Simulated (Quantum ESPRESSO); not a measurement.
## TbO2: parallel and opposed starts: start 2: antiferro q=(0,0,1/2) +−

Quantum ESPRESSO 7.5; PBE with U = 4.8 eV on Tb f (atomic projectors); plane waves with SSSP 1.3 efficiency PBE potentials, no spin-orbit coupling.

This order needs a doubled cell of 6 atoms. The wavevector q is in fractions of the reciprocal vectors of the crystal's primitive cell, as the cells of these inputs are built from it; moments change sign between cells as cos(2π q·R).

File pw.in:

```
&CONTROL
  calculation = 'scf'
  prefix = 'pwscf'
  outdir = './tmp'
  pseudo_dir = './pseudo'
  disk_io = 'nowf'
  tprnfor = .true.
  tstress = .true.
/
&SYSTEM
  ibrav = 0
  celldm(1) = 8
  nat = 6
  ntyp = 3
  ecutwfc = 55
  ecutrho = 440
  nbnd = 42
  occupations = 'smearing'
  smearing = 'fd'
  degauss = 0.00734986
  nspin = 2
  starting_magnetization(1) = 0.3158
  starting_magnetization(2) = -0.3158
  starting_magnetization(3) = 0
/
&ELECTRONS
  conv_thr = 1.2d-08
  electron_maxstep = 150
  mixing_beta = 0.3
/
ATOMIC_SPECIES
Tb1   158.9254 Tb.paw.z_19.atompaw.wentzcovitch.v1.2.upf
Tb2   158.9254 Tb.paw.z_19.atompaw.wentzcovitch.v1.2.upf
O      15.9990 O.pbe-n-kjpaw_psl.0.1.UPF
CELL_PARAMETERS alat
   0.0000000000000    0.6165231481592    0.6165231481592
   0.6165231481592    0.0000000000000    0.6165231481592
   1.2330462963183    1.2330462963183    0.0000000000000
ATOMIC_POSITIONS crystal
Tb1     0.0000000000    0.0000000000    0.0000000000
Tb2     0.0000000000    0.0000000000    0.5000000000
O       0.2500000000    0.2500000000    0.1250000000
O       0.2500000000    0.2500000000    0.6250000000
O       0.7500000000    0.7500000000    0.3750000000
O       0.7500000000    0.7500000000    0.8750000000
K_POINTS automatic
8 8 4 0 0 0
HUBBARD {atomic}
U Tb1-4f 4.8000
U Tb2-4f 4.8000
```

Started as:

```sh
OMP_NUM_THREADS=1 mpirun -n 2 pw.x -nk 2 -in pw.in > pw.out
```

**Question.** What does this run give for the spin moment in the atom's sphere?

Opposed moments of equal size cancel, so the cell has no net moment. Symmetry leaves 2 kinds of site among the 6 atoms, and equivalent atoms carry values of equal size.

Spin moment in the atom's sphere by atom:

```tsv
atom	spin moment in the atom's sphere (μB)
Tb1	6.28
Tb2	-6.28
O3	0.09
O4	-0.09
O5	-0.09
O6	0.09
```

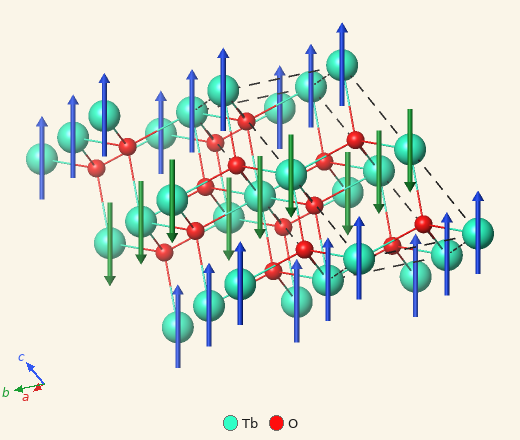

Spin moment in the atom's sphere as arrows, the longest 6.28 μB. Up and down stand for the sign. Arrows give size and sign along the axis of quantisation, drawn up and down the page. The two directions have two colours. 2×2×1 cells are drawn. Some periodic images of atoms are drawn too.

Numbers from this step:

| Quantity | Value |
| --- | --- |
| magnetization | 0 μB |
| absolute magnetization | 13.15 μB |
| final state | antiferromagnetic |

The run (Quantum ESPRESSO's pw.x, SCF, PBE+U, spin-polarised, TbO2, 6 atoms, k-mesh 8×8×4, cutoff 748.3 eV) took 11 min on 2 MPI ranks of Arm Neoverse V1, shared host.

[Logs and program files are shortened in this print: banners, set-up blocks, solver, clock and traceback lines can be left out without a mark of their own.]

[Logs are printed without paths, hosts, clocks, repeated set-up lines and the standing remarks that a program may print on its own settings, such as how far it seeks lower states.]

[Hosts, paths, dates, database ids (printed as entryN), source tags and the programs' standing remarks are cut or masked in the printed files.]

[Where a cell is said to come from a database of computed structures, the database is the Materials Project.]
